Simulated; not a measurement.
# Heat capacity of NbC from its phonons

Niobocarbide (NbC, space group Fm3̄m, No. 225); a = 4.487 Å. The phonons behind the curve were computed with PBE by density-functional perturbation theory on 4 × 4 × 4 wavevectors.

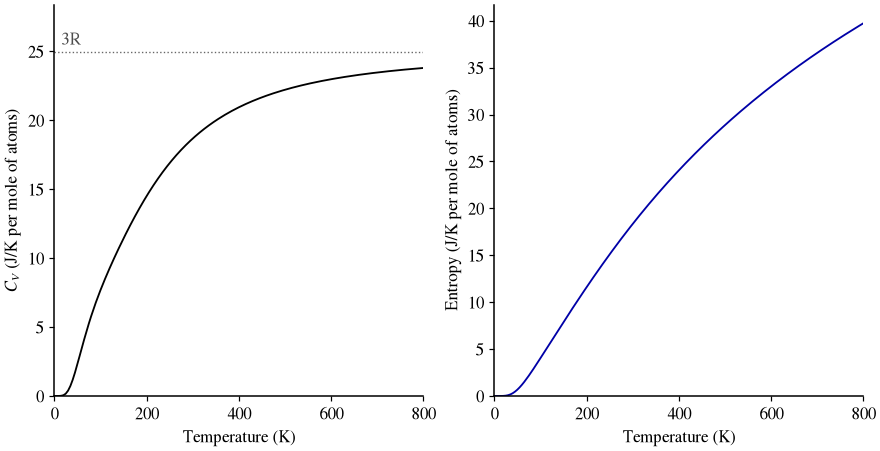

At 300 K the heat capacity is 18.7 J/K per mole of atoms, 75 % of the classical 3R = 24.9. It passes half of the classical value at 166 K. The highest phonon frequency is 643 cm⁻¹, which corresponds to 925 K: far below that temperature the stiffest modes are hardly excited. The vibrational entropy at 300 K is 18.3 J/K per mole of atoms. The calculation is harmonic and at constant volume, so a measured heat capacity at constant pressure lies somewhat higher at high temperature.

Run time: 2.2 min on 16 threads of Arm Neoverse V2, shared host (DFPT phonons, PBE, NbC, 2 atoms, k-mesh 16×16×16, cutoff 1006.8 eV, q-mesh 4×4×4).
